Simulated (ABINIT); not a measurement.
# Beyond one shot: KBr (Fm-3m), part 3 of 3

Aim: iterate the self-energy on KBr (Fm-3m) and follow the gap from cycle to cycle.

ABINIT 10.8.3; PBE and many-body steps on it, plane waves. Known limits of the many-body steps: not at the basis limit; no spin-orbit coupling.

So far. Step 11 (QSGW, cycle 3): Against the cycle before, the gap moves by +0.142 eV.

### 14. QSGW, cycle 4

This step: QSGW on PBE, plane waves, norm-conserving pseudopotentials.

Input file run.abi:

```
acell 3*1.0 Angstrom
rprim 
  0.000000000000 3.300000000000 3.300000000000
  3.300000000000 0.000000000000 3.300000000000
  3.300000000000 3.300000000000 0.000000000000
ntypat 2
znucl 19 35
natom 2
typat 1 2
xred 
  0.000000000000 0.000000000000 0.000000000000
  0.500000000000 0.500000000000 0.500000000000
pp_dirpath "pseudos"
pseudos "K.upf, Br.upf"
ecut 33
ngkpt 4 4 4
nshiftk 1
shiftk 0 0 0
kptopt 1
chksymbreak 0
istwfk *1
occopt 1
irdwfk 1
optdriver 4
nband 171
gwcalctyp 28
ecutsigx 33
symsigma 0
nkptgw 8
kptgw 
  0.0000000000 0.0000000000 0.0000000000
  0.2500000000 0.0000000000 0.0000000000
  0.5000000000 0.0000000000 0.0000000000
  0.2500000000 0.2500000000 0.0000000000
  0.5000000000 0.2500000000 0.0000000000
  -0.2500000000 0.2500000000 0.0000000000
  0.5000000000 0.5000000000 0.0000000000
  -0.2500000000 0.5000000000 0.2500000000
bdgw 
  1 15
  1 15
  1 15
  1 15
  1 15
  1 15
  1 15
  1 15
ecuteps 6
irdscr 1
ppmodel 1
irdqps 1
rhoqpmix 0.3
indata_prefix "in"
outdata_prefix "out"
tmpdata_prefix "tmp"
```

Started as:

```bash
OMP_NUM_THREADS=1 mpirun -n 4 abinit run.abi > log
```

Output:

```text
.Version 10.8.3 of ABINIT. v10.8.2 released Aug 2026.

 Symmetries : space group Fm -3 m (#225); Bravais cF (face-center cubic)
[... echo of the input left out ...]
== DATASET  1 ==================================================================
-   mpi_nproc: 4, omp_nthreads: 1 (-1 if OMP is not activated)

--- !DatasetInfo
iteration_state: {dtset: 1, }
dimensions: {natom: 2, nkpt: 8, mband: 171, nsppol: 1, nspinor: 1, nspden: 1, mpw: 4477, }
cutoff_energies: {ecut:  33.0, pawecutdg:  -1.0, }
[...]
.  kptgw no:  3; Maximum DeltaE = (  -2.071  -0.237) for band index:  1
[...]
.  kptgw no:  7; Maximum DeltaE = (  -2.556  -0.088) for band index:  1
.  kptgw no:  8; Maximum DeltaE = (  -2.522  -0.178) for band index:  1

== END DATASET(S) ==============================================================
================================================================================

 -outvars: echo values of variables after computation  --------
           etotal      0.0000000000E+00
            nband         171
             nkpt           8
          spgroup         225
 [... the other variables as echoed above ...]

 Calculation completed.
```

Wall time 12 min (4 MPI ranks of Arm Neoverse V1, shared host); peak memory 2 GiB; 47 min of CPU time.

Numbers from this step:

| Property | Result |
| --- | --- |
| quasiparticle gap on the mesh | 8.048 eV |
| gap of the density functional on the mesh | 4.436 eV |
| k of the valence top | 0, 0, 0 |
| k of the conduction bottom | 0, 0, 0 |
| least direct quasiparticle gap on the computed points | 8.048 eV |

Against the cycle before, the gap moves by +0.012 eV.

### 15. Screening, 4×4×4 mesh, 171 bands, screening to 163.3 eV

This step: RPA screening on PBE, plane waves, norm-conserving pseudopotentials.

Input file run.abi:

```
acell 3*1.0 Angstrom
rprim 
  0.000000000000 3.300000000000 3.300000000000
  3.300000000000 0.000000000000 3.300000000000
  3.300000000000 3.300000000000 0.000000000000
ntypat 2
znucl 19 35
natom 2
typat 1 2
xred 
  0.000000000000 0.000000000000 0.000000000000
  0.500000000000 0.500000000000 0.500000000000
pp_dirpath "pseudos"
pseudos "K.upf, Br.upf"
ecut 33
ngkpt 4 4 4
nshiftk 1
shiftk 0 0 0
kptopt 1
chksymbreak 0
istwfk *1
occopt 1
irdwfk 1
optdriver 3
nband 171
ecuteps 6
inclvkb 2
awtr 1
symchi 1
gwcalctyp 28
mbpt_sciss 3.841 eV
nqptdm 1
qptdm 
  0 0 0
indata_prefix "in"
outdata_prefix "out"
tmpdata_prefix "tmp"
```

Output:

```text
.Version 10.8.3 of ABINIT. v10.8.2 released Aug 2026.

 Symmetries : space group Fm -3 m (#225); Bravais cF (face-center cubic)
[... echo of the input left out ...]
== DATASET  1 ==================================================================
-   mpi_nproc: 4, omp_nthreads: 1 (-1 if OMP is not activated)

--- !DatasetInfo
iteration_state: {dtset: 1, }
dimensions: {natom: 2, nkpt: 8, mband: 171, nsppol: 1, nspinor: 1, nspden: 1, mpw: 4477, }
cutoff_energies: {ecut:  33.0, pawecutdg:  -1.0, }
[...]
[... chi0 elements left out ...]
 For q-point:  0.000010 0.000020 0.000030
  dielectric constant =   2.0127
  dielectric constant without local fields =   2.3107

  Average fulfillment of the sum rule on Im[epsilon] for q-point    1 :     92.49  [%]
[... wings left out ...]
== END DATASET(S) ==============================================================
================================================================================

 -outvars: echo values of variables after computation  --------
           etotal      0.0000000000E+00
            nband         171
             nkpt           8
          spgroup         225
 [... the other variables as echoed above ...]

 Calculation completed.
```

Run time: 9.3 s. Hardware: 4 MPI ranks; peak memory 1.6 GiB.

This step gave:

| Property | Result |
| --- | --- |
| ε∞ with local fields, on this mesh, along the program's q direction | 2.013 |
| the same without local fields | 2.311 |
| plasma frequency | 17.52 eV |
| plane waves in the screening matrix | 331 |

This screening uses the functional's bands under a rigid shift, the mean opening of the cycle before.

### 16. Screening, 4×4×4 mesh, 171 bands, screening to 163.3 eV

This step: RPA screening on PBE from quasiparticle energies and orbitals, plane waves, norm-conserving pseudopotentials.

run.abi: that of step 15 with these lines changed.

```diff
@@ -29,7 +29,13 @@
 symchi 1
+irdqps 1
 gwcalctyp 28
-mbpt_sciss 3.841 eV
-nqptdm 1
+nqptdm 7
 qptdm 
-  0 0 0
+  0.2500000000 0.0000000000 0.0000000000
+  0.5000000000 0.0000000000 0.0000000000
+  0.2500000000 0.2500000000 0.0000000000
+  0.5000000000 0.2500000000 0.0000000000
+  -0.2500000000 0.2500000000 0.0000000000
+  0.5000000000 0.5000000000 0.0000000000
+  -0.2500000000 0.5000000000 0.2500000000
 indata_prefix "in"
```

Input file mrgscr.stdin:

```
2
merged
q0_SCR
out_SCR
1
```

Started as:

```bash
OMP_NUM_THREADS=1 mpirun -n 4 abinit run.abi > log; mrgscr < mrgscr.stdin
```

Output:

```text
.Version 10.8.3 of ABINIT. v10.8.2 released Aug 2026.

 Symmetries : space group Fm -3 m (#225); Bravais cF (face-center cubic)
[... echo of the input left out ...]
== DATASET  1 ==================================================================
-   mpi_nproc: 4, omp_nthreads: 1 (-1 if OMP is not activated)

--- !DatasetInfo
iteration_state: {dtset: 1, }
dimensions: {natom: 2, nkpt: 8, mband: 171, nsppol: 1, nspinor: 1, nspden: 1, mpw: 4477, }
cutoff_energies: {ecut:  33.0, pawecutdg:  -1.0, }
[...]
q-point number  1        q = ( 0.250000, 0.000000, 0.000000) [r.l.u.]
--------------------------------------------------------------------------------
[... chi0 elements left out ...]
  Average fulfillment of the sum rule on Im[epsilon] for q-point    2 :    106.51  [%]

--------------------------------------------------------------------------------
  q-point number  2        q = ( 0.500000, 0.000000, 0.000000) [r.l.u.]
--------------------------------------------------------------------------------
[... chi0 elements left out ...]
  Average fulfillment of the sum rule on Im[epsilon] for q-point    3 :    100.02  [%]

 [... 5 further q-points ...]
```

Wall time 56 s (4 MPI ranks); peak memory 1.6 GiB; 3.8 min of CPU time.

Numbers from this step:

| Property | Result |
| --- | --- |
| plasma frequency | 17.52 eV |
| plane waves in the screening matrix | 331 |

This screening reads the quasiparticle levels of the cycle before.

### 17. QSGW, cycle 5

This step: QSGW on PBE, plane waves, norm-conserving pseudopotentials.

run.abi: that of step 16 with these lines changed.

```diff
@@ -23,12 +23,10 @@
 irdwfk 1
-optdriver 3
+optdriver 4
 nband 171
-ecuteps 6
-inclvkb 2
-awtr 1
-symchi 1
-irdqps 1
 gwcalctyp 28
-nqptdm 7
-qptdm 
+ecutsigx 33
+symsigma 0
+nkptgw 8
+kptgw 
+  0.0000000000 0.0000000000 0.0000000000
   0.2500000000 0.0000000000 0.0000000000
@@ -40,2 +38,16 @@
   -0.2500000000 0.5000000000 0.2500000000
+bdgw 
+  1 15
+  1 15
+  1 15
+  1 15
+  1 15
+  1 15
+  1 15
+  1 15
+ecuteps 6
+irdscr 1
+ppmodel 1
+irdqps 1
+rhoqpmix 0.3
 indata_prefix "in"
```

Started as:

```bash
OMP_NUM_THREADS=1 mpirun -n 4 abinit run.abi > log
```

Output:

```text
.Version 10.8.3 of ABINIT. v10.8.2 released Aug 2026.

 Symmetries : space group Fm -3 m (#225); Bravais cF (face-center cubic)
[... echo of the input left out ...]
== DATASET  1 ==================================================================
-   mpi_nproc: 4, omp_nthreads: 1 (-1 if OMP is not activated)

--- !DatasetInfo
iteration_state: {dtset: 1, }
dimensions: {natom: 2, nkpt: 8, mband: 171, nsppol: 1, nspinor: 1, nspden: 1, mpw: 4477, }
cutoff_energies: {ecut:  33.0, pawecutdg:  -1.0, }
[...]
.  kptgw no:  3; Maximum DeltaE = (   1.641  -0.838) for band index:  1
[...]
.  kptgw no:  7; Maximum DeltaE = (   1.222  -1.270) for band index:  1
.  kptgw no:  8; Maximum DeltaE = (   1.443  -1.288) for band index:  1

== END DATASET(S) ==============================================================
================================================================================

 -outvars: echo values of variables after computation  --------
           etotal      0.0000000000E+00
            nband         171
             nkpt           8
          spgroup         225
 [... the other variables as echoed above ...]

 Calculation completed.
```

Wall time 12 min (4 MPI ranks); peak memory 2 GiB; 48 min of CPU time.

Numbers from this step:

```yaml
quasiparticle_gap_on_the_mesh: 8.025 eV
gap_of_the_density_functional_on_the_mesh: 4.436 eV
k_of_the_valence_top: 0, 0, 0
k_of_the_conduction_bottom: 0, 0, 0
least_direct_quasiparticle_gap_on_the_computed_points: 8.025 eV
```

Against the cycle before, the gap moves by −0.023 eV.

### 18. Screening, 4×4×4 mesh, 171 bands, screening to 163.3 eV

This step: RPA screening on PBE, plane waves, norm-conserving pseudopotentials.

Input file run.abi:

```
acell 3*1.0 Angstrom
rprim 
  0.000000000000 3.300000000000 3.300000000000
  3.300000000000 0.000000000000 3.300000000000
  3.300000000000 3.300000000000 0.000000000000
ntypat 2
znucl 19 35
natom 2
typat 1 2
xred 
  0.000000000000 0.000000000000 0.000000000000
  0.500000000000 0.500000000000 0.500000000000
pp_dirpath "pseudos"
pseudos "K.upf, Br.upf"
ecut 33
ngkpt 4 4 4
nshiftk 1
shiftk 0 0 0
kptopt 1
chksymbreak 0
istwfk *1
occopt 1
irdwfk 1
optdriver 3
nband 171
ecuteps 6
inclvkb 2
awtr 1
symchi 1
gwcalctyp 28
mbpt_sciss 3.826 eV
nqptdm 1
qptdm 
  0 0 0
indata_prefix "in"
outdata_prefix "out"
tmpdata_prefix "tmp"
```

Output:

```text
.Version 10.8.3 of ABINIT. v10.8.2 released Aug 2026.

 Symmetries : space group Fm -3 m (#225); Bravais cF (face-center cubic)
[... echo of the input left out ...]
== DATASET  1 ==================================================================
-   mpi_nproc: 4, omp_nthreads: 1 (-1 if OMP is not activated)

--- !DatasetInfo
iteration_state: {dtset: 1, }
dimensions: {natom: 2, nkpt: 8, mband: 171, nsppol: 1, nspinor: 1, nspden: 1, mpw: 4477, }
cutoff_energies: {ecut:  33.0, pawecutdg:  -1.0, }
[...]
[... chi0 elements left out ...]
 For q-point:  0.000010 0.000020 0.000030
  dielectric constant =   2.0136
  dielectric constant without local fields =   2.3122

  Average fulfillment of the sum rule on Im[epsilon] for q-point    1 :     92.45  [%]
[... wings left out ...]
== END DATASET(S) ==============================================================
================================================================================

 -outvars: echo values of variables after computation  --------
           etotal      0.0000000000E+00
            nband         171
             nkpt           8
          spgroup         225
 [... the other variables as echoed above ...]

 Calculation completed.
```

Elapsed: 9.3 s, on 4 MPI ranks; peak memory 1.6 GiB.

Numbers from this step:

```yaml
eps_infinity_with_local_fields_on_this_mesh_along_the_program_s_q_direction: 2.014
the_same_without_local_fields: 2.312
plasma_frequency: 17.52 eV
plane_waves_in_the_screening_matrix: 331
```

This screening uses the functional's bands under a rigid shift, the mean opening of the cycle before.

### 19. Screening, 4×4×4 mesh, 171 bands, screening to 163.3 eV

This step: RPA screening on PBE from quasiparticle energies and orbitals, plane waves, norm-conserving pseudopotentials.

run.abi: that of step 18 with these lines changed.

```diff
@@ -29,7 +29,13 @@
 symchi 1
+irdqps 1
 gwcalctyp 28
-mbpt_sciss 3.826 eV
-nqptdm 1
+nqptdm 7
 qptdm 
-  0 0 0
+  0.2500000000 0.0000000000 0.0000000000
+  0.5000000000 0.0000000000 0.0000000000
+  0.2500000000 0.2500000000 0.0000000000
+  0.5000000000 0.2500000000 0.0000000000
+  -0.2500000000 0.2500000000 0.0000000000
+  0.5000000000 0.5000000000 0.0000000000
+  -0.2500000000 0.5000000000 0.2500000000
 indata_prefix "in"
```

mrgscr.stdin is that of step 16.

Started as:

```bash
OMP_NUM_THREADS=1 mpirun -n 4 abinit run.abi > log; mrgscr < mrgscr.stdin
```

Output:

```text
.Version 10.8.3 of ABINIT. v10.8.2 released Aug 2026.

 Symmetries : space group Fm -3 m (#225); Bravais cF (face-center cubic)
[... echo of the input left out ...]
== DATASET  1 ==================================================================
-   mpi_nproc: 4, omp_nthreads: 1 (-1 if OMP is not activated)

--- !DatasetInfo
iteration_state: {dtset: 1, }
dimensions: {natom: 2, nkpt: 8, mband: 171, nsppol: 1, nspinor: 1, nspden: 1, mpw: 4477, }
cutoff_energies: {ecut:  33.0, pawecutdg:  -1.0, }
[...]
q-point number  1        q = ( 0.250000, 0.000000, 0.000000) [r.l.u.]
--------------------------------------------------------------------------------
[... chi0 elements left out ...]
  Average fulfillment of the sum rule on Im[epsilon] for q-point    2 :    106.45  [%]

--------------------------------------------------------------------------------
  q-point number  2        q = ( 0.500000, 0.000000, 0.000000) [r.l.u.]
--------------------------------------------------------------------------------
[... chi0 elements left out ...]
  Average fulfillment of the sum rule on Im[epsilon] for q-point    3 :     99.92  [%]

 [... 5 further q-points ...]
```

It took 55 s on 4 MPI ranks; peak memory 1.6 GiB; 3.7 min of CPU time.

This step gave:

```yaml
plasma_frequency: 17.52 eV
plane_waves_in_the_screening_matrix: 331
```

This screening reads the quasiparticle levels of the cycle before.

### 20. QSGW, cycle 6

This step: QSGW on PBE, plane waves, norm-conserving pseudopotentials.

run.abi: that of step 19 with these lines changed.

```diff
@@ -23,12 +23,10 @@
 irdwfk 1
-optdriver 3
+optdriver 4
 nband 171
-ecuteps 6
-inclvkb 2
-awtr 1
-symchi 1
-irdqps 1
 gwcalctyp 28
-nqptdm 7
-qptdm 
+ecutsigx 33
+symsigma 0
+nkptgw 8
+kptgw 
+  0.0000000000 0.0000000000 0.0000000000
   0.2500000000 0.0000000000 0.0000000000
@@ -40,2 +38,16 @@
   -0.2500000000 0.5000000000 0.2500000000
+bdgw 
+  1 15
+  1 15
+  1 15
+  1 15
+  1 15
+  1 15
+  1 15
+  1 15
+ecuteps 6
+irdscr 1
+ppmodel 1
+irdqps 1
+rhoqpmix 0.3
 indata_prefix "in"
```

Started as:

```bash
OMP_NUM_THREADS=1 mpirun -n 4 abinit run.abi > log
```

Output:

```text
.Version 10.8.3 of ABINIT. v10.8.2 released Aug 2026.

 Symmetries : space group Fm -3 m (#225); Bravais cF (face-center cubic)
[... echo of the input left out ...]
== DATASET  1 ==================================================================
-   mpi_nproc: 4, omp_nthreads: 1 (-1 if OMP is not activated)

--- !DatasetInfo
iteration_state: {dtset: 1, }
dimensions: {natom: 2, nkpt: 8, mband: 171, nsppol: 1, nspinor: 1, nspden: 1, mpw: 4477, }
cutoff_energies: {ecut:  33.0, pawecutdg:  -1.0, }
[...]
.  kptgw no:  3; Maximum DeltaE = (  -2.427  -0.512) for band index:  1
[...]
.  kptgw no:  7; Maximum DeltaE = (  -1.306  -1.220) for band index:  1
.  kptgw no:  8; Maximum DeltaE = (  -1.725  -1.043) for band index:  1

== END DATASET(S) ==============================================================
================================================================================

 -outvars: echo values of variables after computation  --------
           etotal      0.0000000000E+00
            nband         171
             nkpt           8
          spgroup         225
 [... the other variables as echoed above ...]

 Calculation completed.
```

Run time: 12 min. Hardware: 4 MPI ranks; peak memory 2 GiB; 47 min of CPU time.

Numbers from this step:

* quasiparticle gap on the mesh: 8.012 eV
* gap of the density functional on the mesh: 4.436 eV
* k of the valence top: 0, 0, 0
* k of the conduction bottom: 0, 0, 0
* least direct quasiparticle gap on the computed points: 8.012 eV

Against the cycle before, the gap moves by −0.013 eV.

### 21. Side by side

Times are wall times on 4 MPI ranks of Arm Neoverse V1, shared host, good to a factor of about two. A run's time includes the screening step that it read.

```csv
run,mesh,bands,screening cutoff (eV),DFT gap (eV),gap on the mesh (eV),direct (eV),ε∞ used,time
G0W0,4×4×4,171,163.3,4.436,6.905,6.905,2.37,78 s
"QSGW, cycle 1",4×4×4,171,163.3,4.436,7.427,7.427,2.37,13 min
"QSGW, cycle 2",4×4×4,171,163.3,4.436,7.894,7.894,2.05,13 min
"QSGW, cycle 3",4×4×4,171,163.3,4.436,8.036,8.036,2.02,13 min
"QSGW, cycle 4",4×4×4,171,163.3,4.436,8.048,8.048,2.01,13 min
"QSGW, cycle 5",4×4×4,171,163.3,4.436,8.025,8.025,2.01,13 min
"QSGW, cycle 6",4×4×4,171,163.3,4.436,8.012,8.012,2.01,13 min
```

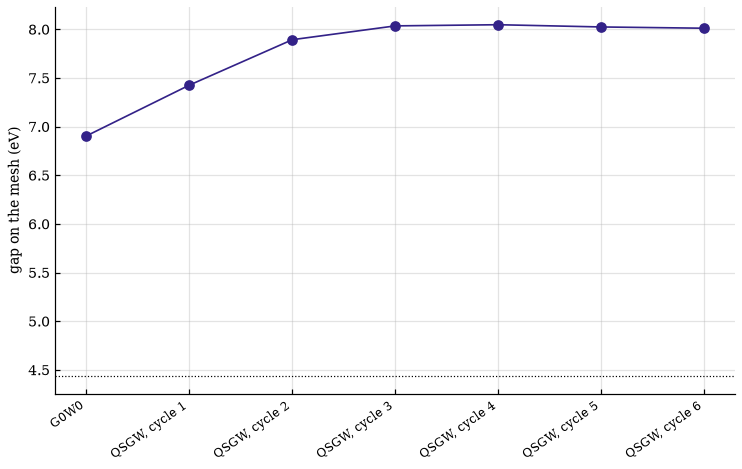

The gap through the cycles; the dotted line is the starting gap.

### 22. Summary of results

```
G0W0          : 6.905 eV
QSGW, cycle 1 : 7.427 eV
QSGW, cycle 2 : 7.894 eV
QSGW, cycle 3 : 8.036 eV
QSGW, cycle 4 : 8.048 eV
QSGW, cycle 5 : 8.025 eV
QSGW, cycle 6 : 8.012 eV
known limits  : not at the basis limit; no spin-orbit coupling
```

What this shows: Only the bands that the input lists are updated; the others, empty or deep, keep the functional's energies or take a rigid shift. QSGW ends at 8.01 eV, +1.11 eV from G0W0, after 6 cycles that took 77 min beside the first screening; the last moved the gap by 0.013 eV. Bands and cutoff are finite, so the gap is not at the basis limit. The miss can reach some tenths of an eV and take either sign; the mesh is an error of its own. In the updated screening the q = 0 part is built from Kohn-Sham bands under a rigid shift, the other q from the quasiparticle levels. The many-body steps are scalar-relativistic: spin-orbit coupling is not in them.

[Paths, hosts, dates, memory and timing lines, banners, echoed tables and standing remarks are left out of the program output.]

[Logs are printed without paths, hosts, clocks, repeated set-up lines and the standing remarks that a program may print on its own settings, such as how far it seeks lower states.]

[Runs of the session that timed out or met a known fault of the program may be left out.]

[Hosts, paths, dates, database ids (printed as entryN), source tags and the programs' standing remarks are cut or masked in the printed files.]

[G0W0 gaps are taken among the corrected bands and points alone; a level outside them can change the order at an edge.]

[Where the unnamed code stands beside ABINIT at settings called matched, ABINIT's density can come from a denser mesh and the files from another edition; pairs whose starting gaps differed by over 0.03 eV were left out, so agreement reads better than it is.]
